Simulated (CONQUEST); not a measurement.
# Converge calculation, with input and output: BN

BN (P1, 8 atoms in the cell), computed with Kohn-Sham DFT of a periodic cell, PBE, PseudoDojo NC PBE, no spin polarisation (CONQUEST 1.3).

The structure derives from an entry of the Crystallography Open Database. It belongs to a series of runs on one base structure; here: basis = DZP.

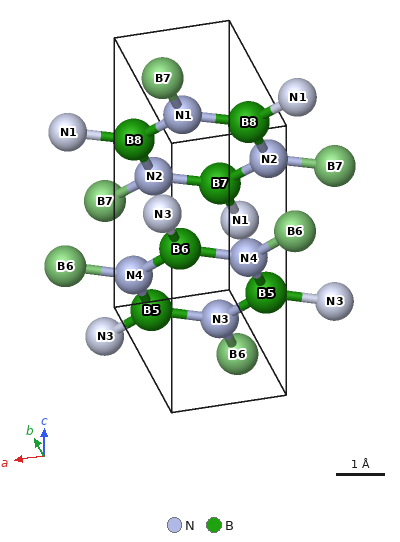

The input geometry (ball-and-stick view of the cell of the calculation, seen at an oblique angle; neighbours outside the cell are drawn fainter; atoms are numbered from 1 in the order of the input).

### Input
```
IO.Title BN
IO.Coordinates coords.dat
IO.FractionalAtomicCoords T
IO.Iprint 2
IO.Iprint_init 1
General.NumberOfSpecies 2
General.PseudopotentialType hamann
AtomMove.TypeOfRun static
AtomMove.FullStress T
Grid.GridCutoff 150
DM.SolutionMethod diagon
Diag.MPMesh T
Diag.GammaCentred T
Diag.MPMeshX 8
Diag.MPMeshY 5
Diag.MPMeshZ 3
Diag.kT 0.00183747
minE.SCTolerance 1e-6
SC.MaxIters 100
IO.AtomChargeOutput T
%block ChemicalSpeciesLabel
1 14.010 N
2 10.810 B
%endblock
```

Launch command:
```bash
OMP_NUM_THREADS=1 Conquest
```

### What the program printed
```
Simulation cell dimensions:     4.7210 a0 x     8.1770 a0 x    12.5397 a0

      Atomic coordinates (a0)
         Atom         X         Y         Z  Species
            1    2.3172    6.7860    9.3827        1
            2    4.6777    2.6975    9.3827        1
            3    2.3561    1.3626    3.1380        1
            4    4.7166    5.4511    3.1380        1
            5    0.0325    2.7754    3.1119        2
            6    2.3930    6.8639    3.1119        2
            7    2.3422    1.3759    9.4329        2
            8    4.7026    5.4644    9.4329        2

         Monkhorst-Pack mesh:   8 x   5 x   3 gamma-centred
        This calculation includes non-local pseudopotentials,
         with a maximum core radius of      6.81425162

    Job title: BN
    Job to be run: static calculation

    Ground state search:
      Support functions represented with PAO basis
      1:1 PAO to SF mapping
      Non-spin-polarised electrons
      Solving for the K matrix using diagonalisation
      Using Fermi-Dirac smearing

    Integration grid size:     32 x   48 x   72

    Integration grid spacing:  0.148 a0 x 0.170 a0 x 0.174 a0

    Number of species:  2
    --------------------------------------------------------
    |   #  mass (au)  Charge (e)  SF Rad (a0)  NSF  Label  |
    --------------------------------------------------------
    |   1     14.010       5.000        5.747   13  N      |
    |   2     10.810       3.000        7.141   13  B      |
    --------------------------------------------------------
          SCF tolerance:                 0.00000100
          SCF iterations:               100

    The functional used will be GGA PBE96

           radial cut-off to be used is taken to be max PAO cut-off radius for this species:    5.483972

           greatest ang. mom. for making density from PAOs:  2

           radial cut-off to be used is taken to be max PAO cut-off radius for this species:    6.814252

           greatest ang. mom. for making density from PAOs:  2
    Minimum blocs/proc is     1728. Maximum blocs/proc is     1728
    set_atom_dens: In set_atomic_density, electrons :      32.000000000000
 matrix_size & matrix_size_padH =          104         104

    Screened ion int: energy:     -35.275799103913 Ha

    new_SC_potl: Starting.  Tolerance:  0.10000E-05

    PulayMixSC: Starting Pulay mixing, A_up =  0.500 A_dn =  0.500
    PulayMixSC: Spin non-polarised calculation.
          Harris-Foulkes Energy            :       -53.767844958002193 Ha
          (TS=0 as O(N) or entropic contribution is negligible)
          DFT Total Energy                 :       -53.355601460666250 Ha
          Total number of electrons        :        31.999999999998995
    PulayMixSC: Pulay iteration     1 residual:              0.10958E-01
          Harris-Foulkes Energy            :       -53.592085407414672 Ha
          (TS=0 as O(N) or entropic contribution is negligible)
          DFT Total Energy                 :       -53.557112468773191 Ha
          Total number of electrons        :        32.000004274524372
    PulayMixSC: Pulay iteration     2 residual:              0.45169E-02
          Harris-Foulkes Energy            :       -53.577012798071934 Ha
          (TS=0 as O(N) or entropic contribution is negligible)
          DFT Total Energy                 :       -53.575336200988566 Ha
          Total number of electrons        :        32.000006651703501
    PulayMixSC: Pulay iteration     3 residual:              0.16656E-02
          Harris-Foulkes Energy            :       -53.575973530665806 Ha
          (TS=0 as O(N) or entropic contribution is negligible)
          DFT Total Energy                 :       -53.575815512376764 Ha
          Total number of electrons        :        32.000009388618238
    PulayMixSC: Pulay iteration     4 residual:              0.21860E-03
          Harris-Foulkes Energy            :       -53.575941007600107 Ha
          (TS=0 as O(N) or entropic contribution is negligible)
          DFT Total Energy                 :       -53.575843712389634 Ha
          Total number of electrons        :        32.000009571241776
    PulayMixSC: Pulay iteration     5 residual:              0.79272E-04
          Harris-Foulkes Energy            :       -53.575906994053113 Ha
          (TS=0 as O(N) or entropic contribution is negligible)
          DFT Total Energy                 :       -53.575907018431892 Ha
          Total number of electrons        :        32.000009583390217
    PulayMixSC: Pulay iteration     6 residual:              0.70217E-05
          Harris-Foulkes Energy            :       -53.575907023629028 Ha
          (TS=0 as O(N) or entropic contribution is negligible)
          DFT Total Energy                 :       -53.575907024918230 Ha
          Total number of electrons        :        32.000009578033264
    PulayMixSC: Pulay iteration     7 residual:              0.20495E-05
          Harris-Foulkes Energy            :       -53.575907025344620 Ha
          (TS=0 as O(N) or entropic contribution is negligible)
          DFT Total Energy                 :       -53.575907025120181 Ha
          Total number of electrons        :        32.000009568082561
    PulayMixSC: Pulay iteration     8 residual:              0.45074E-06
    PulayMixSC: Reached SCF tolerance of  0.45074E-06 after      8 iterations
      | Number of electrons      =        32.000010
      |* band energy as 2Tr[K.H] =       -17.792952952276337 Ha
      |  screened ion-ion energy =       -35.275799103912547 Ha
      |  Ha correction           =        -2.799257858109101 Ha
      |  XC correction           =         2.292097046800985 Ha
      |* Harris-Foulkes energy   =       -53.575907025344620 Ha
      |* DFT total energy        =       -53.575907025120181 Ha
      |  estimated accuracy      =        -0.000000000224439 Ha

    force: Forces on atoms (Ha/a0)
    force:  Atom   X              Y              Z
    force:     1   0.0123830129   0.0187135997   0.0066913346
    force:     2   0.0123830129   0.0187135997   0.0066913346
    force:     3   0.0156693208   0.0236369436  -0.0038225032
    force:     4   0.0156693208   0.0236369436  -0.0038225032
    force:     5  -0.0157620847  -0.0236930599   0.0036841619
    force:     6  -0.0157620847  -0.0236930599   0.0036841619
    force:     7  -0.0123585178  -0.0187384576  -0.0066171381
    force:     8  -0.0123585178  -0.0187384576  -0.0066171381

    force: Maximum force :        0.02369306(Ha/a0) on atom         5 in y direction
    force: Force Residual:        0.02616382 Ha/a0
    force: Total stress:        -10.51712330     0.25483505     0.02882681 GPa
                             0.25483505   -11.32283356     0.04146078
                             0.02882681     0.04146078    -1.79355643
    force: Average pressure:      7.87783776 GPa

    force: Finished force
    get_E_and_F: Change in energy during last step of electronic optimisation: -0.17156E-08

    BIBLIOGRAPHY: Please consider citing the following references in the conquest.bib file

    CONQUEST:         Bowler2002pt, Miyazaki2004, Nakata2020
    Basis:            Bowler2019
    DM:               Bowler:2006xr
    Pseudopotentials: Hamann2013, Bowler2019
    XC functional:    Perdew1996
```

### File coords.dat
```
    4.7209893936     0.0000000000     0.0000000000
    0.0000000000     8.1769934926     0.0000000000
    0.0000000000     0.0000000000    12.5396556452
8
  0.4908260000   0.8298920000   0.7482420000 1 T T T
  0.9908260000   0.3298920000   0.7482420000 1 T T T
  0.4990780000   0.1666400000   0.2502460000 1 T T T
  0.9990780000   0.6666400000   0.2502460000 1 T T T
  0.0068770000   0.3394180000   0.2481610000 2 T T T
  0.5068770000   0.8394180000   0.2481610000 2 T T T
  0.4961150000   0.1682630000   0.7522490000 2 T T T
  0.9961150000   0.6682630000   0.7522490000 2 T T T
```

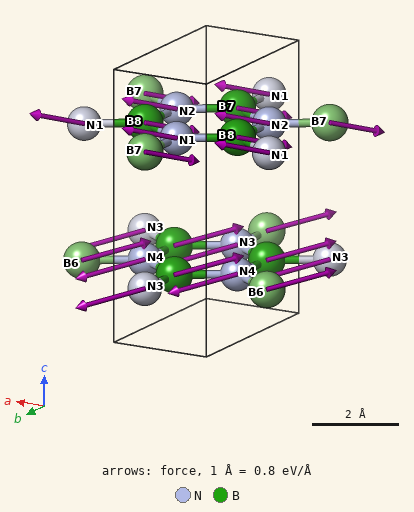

Forces on the atoms as pink arrows (ball-and-stick view of the cell of the calculation, seen at an oblique angle; neighbours outside the cell are drawn fainter; atoms are numbered from 1 in the order of the input). The largest act on B5, B6 (1.48 eV/Å); N3, N4 (1.47 eV/Å); N1, N2 (1.20 eV/Å); B7, B8 (1.20 eV/Å). The geometry is not a stationary point of this energy.

### Results in brief

- outcome: converged
- space group (tolerance 0.01 Å): P1 (1)
- electrons treated: 32
- free energy: −1457.8747 eV
- Fermi energy of the self-consistent step: −4.923 eV
- gap on the k-point mesh: 4.18 eV
- pressure: 7.88 GPa
- largest force (length of the vector): 1.476 eV/Å
- hardware: 1 thread of AMD EPYC (Zen 3), 24 GiB of memory available, shared host
- wall time: 93 s
- peak memory: 1.1 GiB
